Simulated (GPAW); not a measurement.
# Near-edge structure at the K K edge of K2S (Fm-3m), part 3 of 3

Aim: the near-edge shape at the K K edge of K2S (Fm-3m), and what the core hole does to it.

GPAW 26.7.0; X-ray absorption from dipole matrix elements to empty bands, plane-wave PAW LDA.

So far. Step 5 (Spectrum with FCH, K atom 1): The hole costs E(hole) − E(ground) = 3608.56 eV, and the lowest empty level of the hole cell on the spectrum's mesh lies at 3.16 eV, which puts the zero at 3611.72 eV. One term is added: -19.73 eV, since the hole is spin-paired here and a spin-polarised one costs that much less in the free atom (computed apart). The photon energy is then 3591.99 eV. The tabulated edge of the element is 3608.4 eV.

### Step 8. Spectrum with FCH, K atom 1

A smaller cell brings the holes closer; here they are 5.2 Å apart.

Changed against the first core-hole run: supercell atoms from 12 to 3; the field's mesh follows (3×3×3 to 4×4×4).

File xas.py:

```python
import numpy as np
from ase import Atoms
from ase.parallel import parprint, paropen
from gpaw import GPAW, PW, FermiDirac, Mixer, MixerDif, setup_paths
from gpaw.test import gen
setup_paths.insert(0, '.')
gen('K', name='fch1s', xcname='LDA', corehole=(1, 0, 1), write_xml=True)
from gpaw.mpi import world
world.barrier()

atoms = Atoms('K2S',
    cell=[[0, 3.6955, 3.6955],
     [3.6955, 0, 3.6955],
     [3.6955, 3.6955, 0]],
    scaled_positions=[[0.75, 0.75, 0.75],
     [0.25, 0.25, 0.25],
     [0, 0, 0]],
    pbc=True)
atoms.calc = calc = GPAW(legacy_gpaw=True, mode=PW(430), xc='LDA', setups={0: 'fch1s'},
    kpts={'size': (4, 4, 4), 'gamma': True}, occupations=FermiDirac(0.02),
    charge=0, mixer=Mixer(0.1, 5, 50), maxiter=150,
    convergence={'density': 0.0001}, txt='scf.txt')
energy = atoms.get_potential_energy() + calc.get_reference_energy()
ef = calc.get_fermi_level()
out = dict(energy=energy, fermi=ef, forces=atoms.get_forces().tolist())
parprint(f'all-electron energy {energy:.4f} eV, Fermi level {ef:.4f} eV')
ev = np.array([[calc.get_eigenvalues(k, s) for k in range(len(calc.get_ibz_k_points()))] for s in range(calc.get_number_of_spins())])
out['homo'], out['lumo'], out['counts'] = ev[ev < ef].max(), ev[ev > ef].min(), sorted(set((ev < ef).sum((0, 2)).tolist()))
out['filled'] = (ev[:, 0] < ef).sum(1).tolist()

from ase.units import Ha
from gpaw.xas import dipole_matrix_elements
nb = int(calc.get_number_of_electrons() / 2) + 63
top, nb = nb, nb + 8 + nb // 12
nscf = calc.fixed_density(kpts={'size': (5, 5, 5), 'gamma': True}, nbands=nb,
    convergence={'bands': top, 'eigenstates': 1e-5}, maxiter=60, txt='nscf.txt')
cell = atoms.cell.array
ops = [cell.T @ U.T @ np.linalg.inv(cell.T) for U in nscf.wfs.kd.symmetry.op_scc]
filled = [12]  # bands filled in the ground state, by spin
E = np.arange(-6, 34, 0.1)
fwhm = np.interp(E, [4, 25], [0.9, 3.5])
Y, X, zero, highest = 0, 0, 1e9, 1e9
for spin in range(nscf.get_number_of_spins()):
    wfs = nscf.wfs
    A = dipole_matrix_elements(wfs.setups[0])
    eps = np.zeros((wfs.kd.nibzkpts, nb))
    d = np.zeros((3, A.shape[1], wfs.kd.nibzkpts, nb), complex)
    for kpt in wfs.kpt_u:
        if kpt.s == spin and 0 in kpt.P_ani:
            eps[kpt.k] = kpt.eps_n * Ha
            d[:, :, kpt.k] = (kpt.weight * wfs.nspins / 2) ** 0.5 * np.inner(A, kpt.P_ani[0])
    world.sum(eps)
    world.sum(d)
    T = np.einsum('amkn,bmkn->abkn', d, d.conj()).real
    T = sum(np.einsum('ai,ijkn,bj->abkn', R, T, R) for R in ops) / len(ops)
    empty = np.ones_like(eps, bool) & (np.arange(nb) >= filled[spin])
    zero, highest = min(zero, eps[empty].min()), min(highest, eps[:, top - 1].min())
    lines = [(eps, T, empty)] if spin == 0 else lines + [(eps, T, empty)]
for eps, T, empty in lines:
    f = np.einsum('aakn->akn', T).reshape(3, -1)
    x = eps.ravel() - zero
    w = np.interp(x, E, fwhm) / 2.35482
    g = np.exp(-0.5 * ((E[:, None] - x) / w) ** 2) / (w * (2 * np.pi) ** 0.5)
    Y = Y + (f * empty.ravel()) @ g.T
    X = X + (f * ~empty.ravel()) @ g.T
out.update(E=E.round(2).tolist(), xas=Y.tolist(), xes=X.tolist(), zero=zero, valid=highest - zero, nk=len(eps), nb=nb)
for i in range(0, len(E), 10):
    parprint(f'{E[i]:7.2f}', *(f'{v:10.3e}' for v in Y[:, i]))
import json
with paropen('out.json', 'w') as f:
    json.dump(out, f)
```

Run with:

```sh
$ OMP_NUM_THREADS=1 mpirun -n 4 gpaw python xas.py
```

Numbers of over 12 decimals in the logs are rounded to 6 here.

What it wrote:

```text
Input parameters:
  convergence: {density: 0.0001}
  kpts: {gamma: True,
         size: (4, 4, 4)}
  maxiter: 150
  mixer: {backend: pulay,
          beta: 0.1,
          method: separate,
          nmaxold: 5,
          weight: 50}
  mode: {ecut: 430.0,
         name: pw}
  occupations: {fixmagmom: False,
                name: fermi-dirac,
                width: 0.02}
  setups: {0: fch1s}

Initialize ...

[...]
*p    :    -0.291340
*d    :     0.000000
--------------------------------

Diagonalizing with gridspacing h=0.050

state   all-electron     PAW
-------------------------------
3s:      -1.923222    -1.923900
3p:      -1.291340    -1.292876
*d:                   -0.316348
*f:                   -0.033378
-------------------------------
all-electron energy -39908.4546 eV, Fermi level 1.8131 eV
[...]
32.00  8.722e-07  8.722e-07  8.722e-07
  33.00  8.365e-07  8.365e-07  8.365e-07
[key lines of the parts left out:]
Converged after 19 iterations.
Dipole moment: (0.982433, 0.982433, 0.982433) |e|*Ang
Free energy:    -21.719760
Fermi level: 1.81305
```

The job ended after 9.6 s (4 MPI ranks of Arm Neoverse V2, shared host; peak memory 0.19 GiB).

```csv
E (eV),first run,this run
-2.0,0.00,0.00
-1.0,0.00,0.00
0.0,0.01,0.00
1.0,0.61,0.21
2.0,0.48,0.41
3.0,0.53,0.54
4.0,2.24,1.33
5.0,1.74,2.60
6.0,0.74,0.85
7.0,0.29,0.51
8.0,0.55,0.51
9.0,1.05,0.63
10.0,1.62,1.50
11.0,1.66,2.00
12.0,1.31,1.43
13.0,0.87,0.94
14.0,0.85,0.88
15.0,1.01,0.99
16.0,1.09,1.08
17.0,1.01,1.08
18.0,0.93,1.04
19.0,0.90,0.97
20.0,0.91,0.94
21.0,0.96,1.02
22.0,1.02,1.11
23.0,1.06,1.12
24.0,1.06,1.03
25.0,1.01,0.93
26.0,0.95,0.90
27.0,0.93,0.94
28.0,0.96,0.99
29.0,0.95,1.00
30.0,0.88,0.99
31.0,0.83,0.96
```

The scaled spectrum changes by 24 % r.m.s. A shift of +0.4 eV leaves 13 %. The highest intensity below 24 eV goes from 4.3 eV (2.40) to 4.9 eV (2.63).

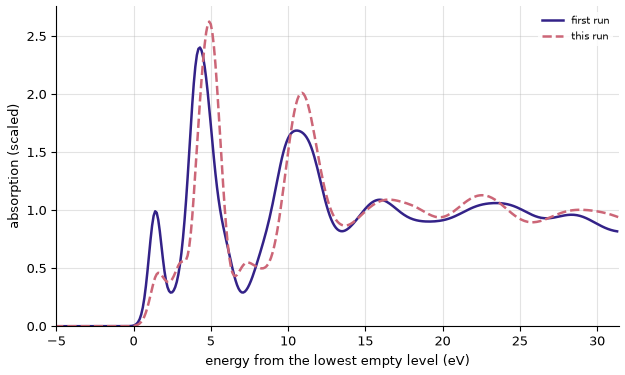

The effect of the change (supercell atoms from 12 to 3).

The photon energy of the zero moves by -0.34 eV.

### Step 9. Spectrum with FCH, K atom 1

This attempt departs from the first core-hole run: limit of SCF steps to 8.

xas.py: that of step 8 with these lines changed.

```diff
@@ -10,13 +10,22 @@
 
-atoms = Atoms('K2S',
-    cell=[[0, 3.6955, 3.6955],
-     [3.6955, 0, 3.6955],
-     [3.6955, 3.6955, 0]],
-    scaled_positions=[[0.75, 0.75, 0.75],
+atoms = Atoms('K8S4',
+    cell=[[-7.391, 0, 0],
+     [0, 0, 7.391],
+     [0, 7.391, 0]],
+    scaled_positions=[[0.25, 0.75, 0.75],
      [0.25, 0.25, 0.25],
-     [0, 0, 0]],
+     [0.75, 0.75, 0.25],
+     [0.75, 0.25, 0.75],
+     [0.75, 0.25, 0.25],
+     [0.75, 0.75, 0.75],
+     [0.25, 0.25, 0.75],
+     [0.25, 0.75, 0.25],
+     [0, 0, 0],
+     [0, 0.5, 0.5],
+     [0.5, 0, 0.5],
+     [0.5, 0.5, 0]],
     pbc=True)
 atoms.calc = calc = GPAW(legacy_gpaw=True, mode=PW(430), xc='LDA', setups={0: 'fch1s'},
-    kpts={'size': (4, 4, 4), 'gamma': True}, occupations=FermiDirac(0.02),
-    charge=0, mixer=Mixer(0.1, 5, 50), maxiter=150,
+    kpts={'size': (3, 3, 3), 'gamma': True}, occupations=FermiDirac(0.02),
+    charge=0, mixer=Mixer(0.1, 5, 50), maxiter=8,
     convergence={'density': 0.0001}, txt='scf.txt')
@@ -32,5 +41,5 @@
 from gpaw.xas import dipole_matrix_elements
-nb = int(calc.get_number_of_electrons() / 2) + 63
+nb = int(calc.get_number_of_electrons() / 2) + 242
 top, nb = nb, nb + 8 + nb // 12
-nscf = calc.fixed_density(kpts={'size': (5, 5, 5), 'gamma': True}, nbands=nb,
+nscf = calc.fixed_density(kpts={'size': (2, 2, 2), 'gamma': True}, nbands=nb,
     convergence={'bands': top, 'eigenstates': 1e-5}, maxiter=60, txt='nscf.txt')
@@ -38,3 +47,3 @@
 ops = [cell.T @ U.T @ np.linalg.inv(cell.T) for U in nscf.wfs.kd.symmetry.op_scc]
-filled = [12]  # bands filled in the ground state, by spin
+filled = [48]  # bands filled in the ground state, by spin
 E = np.arange(-6, 34, 0.1)
```

What it wrote:

```text
Input parameters:
  convergence: {density: 0.0001}
  kpts: {gamma: True,
         size: (3, 3, 3)}
  maxiter: 8
  mixer: {backend: pulay,
          beta: 0.1,
          method: separate,
          nmaxold: 5,
          weight: 50}
  mode: {ecut: 430.0,
         name: pw}
  occupations: {fixmagmom: False,
                name: fermi-dirac,
                width: 0.02}
  setups: {0: fch1s}

Initialize ...

[... PAW data sets ...]

Reference energy: -170404.506562  # eV

Spin-paired calculation

[... convergence settings ...]
Symmetries present (total): 6
[...]
iter:   4   -53.674648   -1.83  -1.39
iter:   5   -53.624042   -2.06  -1.49
iter:   6   -53.601209   -2.08  -1.88
iter:   7   -53.526079   -2.54  -2.06
iter:   8   -53.523306   -4.07  -2.44

Did not converge!

Here are some tips:

1) Make sure the geometry and spin-state is physically sound.
2) Use less aggressive density mixing.
3) Solve the eigenvalue problem more accurately at each scf-step.
4) Use a smoother distribution function for the occupation numbers.
5) Try adding more empty states.
6) Use enough k-points.
7) Don't let your structure optimization algorithm take too large steps.
8) Solve the Poisson equation more accurately.
9) Better initial guess for the wave functions.

See details here:
```

The job ended after 20 s (4 MPI ranks; peak memory 0.23 GiB).

The step limit was set too low: the run stopped before it met its threshold, however near it may have come, and gives no result to build on.

### Step 10. What the core hole does

Both curves are counted from their own zero, so only the shift of weight within the empty states shows.

```csv
E (eV),no hole,FCH
-2.0,0.00,0.00
-1.0,0.00,0.00
0.0,0.00,0.01
1.0,0.27,0.61
2.0,0.38,0.48
3.0,0.56,0.53
4.0,0.87,2.24
5.0,1.76,1.74
6.0,1.56,0.74
7.0,0.46,0.29
8.0,0.43,0.55
9.0,0.61,1.05
10.0,1.19,1.62
11.0,1.60,1.66
12.0,1.80,1.31
13.0,1.28,0.87
14.0,0.97,0.85
15.0,1.08,1.01
16.0,1.27,1.09
17.0,1.23,1.01
18.0,1.10,0.93
19.0,1.04,0.90
20.0,1.01,0.91
21.0,1.03,0.96
22.0,1.13,1.02
23.0,1.20,1.06
24.0,1.21,1.06
25.0,1.16,1.01
26.0,1.12,0.95
27.0,1.12,0.93
28.0,1.14,0.96
29.0,1.12,0.95
30.0,1.06,0.88
31.0,1.00,0.83
```

With each curve scaled to its own mean, the area from −2 to 6 eV with the hole is 6.0 against 4.7, and the centre of weight from −1 to 20 eV moves by -0.9 eV: the hole pulls the absorber's empty states down.

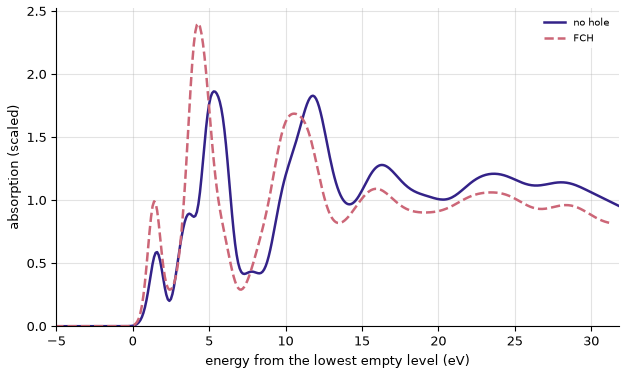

The K K edge with and without the core hole, each from its own zero; the highest intensity below 24 eV lies at 4.3 eV with the hole.

### Step 11. What came out

| Property | Result |
| --- | --- |
| absorber and edge | K K, atom 1 of the ground-state input (counted from 1) |
| surroundings | 4 S at 3.20 Å (tetrahedral, site symmetry -43m) |
| highest intensity below 24 eV | 4.3 eV above the zero, height 2.40 |
| photon energy of the zero, with the added terms | 3592.0 eV (raw 3611.7 eV; LDA puts this hole about 11 eV below PBE, itself good to a few eV) |

What this shows: The K K edge of atom 1, with 4 S at 3.20 Å (tetrahedral, site symmetry -43m), has its highest intensity of the first 24 eV at 4.3 eV above the zero, near 3596 eV in photon energy (LDA puts this hole about 11 eV below PBE, itself good to a few eV), 2.4 times the mean level of the first 20 eV (Gaussian full width 0.9 eV up to 4 eV, rising linearly to 3.5 eV at 25 eV). With each curve scaled to its own mean, the area from −2 to 6 eV with the hole is 6.0 against 4.7, and the centre of weight from −1 to 20 eV moves by -0.9 eV: the hole pulls the absorber's empty states down. The neutral-cell energy lies +0.8 eV from the charged-cell zero, a gap made of the charged-cell error and of where the added electron settles. Changing the supercell atoms from 12 to 3 alters the shape by 24 % r.m.s., a modest effect on the whole. The mesh is coarse (0.28 Å⁻¹ between points), so small maxima may be mesh ripples. Lifetime broadening is put in by hand, and intensities beyond about 20 eV depend on it and on the partial waves. The structure is a published determination, not relaxed.

[Banner, clock and machine lines of the logs are left out without a mark of their own.]

[Logs are printed without paths, hosts, clocks, repeated set-up lines and the standing remarks that a program may print on its own settings, such as how far it seeks lower states.]

[Hosts, paths, dates, database ids (printed as entryN), source tags and the programs' standing remarks are cut or masked in the printed files.]

[Lists of maxima count a maximum above −3 eV only where it reaches 4 % of the highest in the window and stands out from its surroundings by 2 % of it (1.5 % where it reaches 55 %); shoulders and weaker maxima are passed over, and of the rest the first, up to two pre-edge ones and the few strongest are named.]
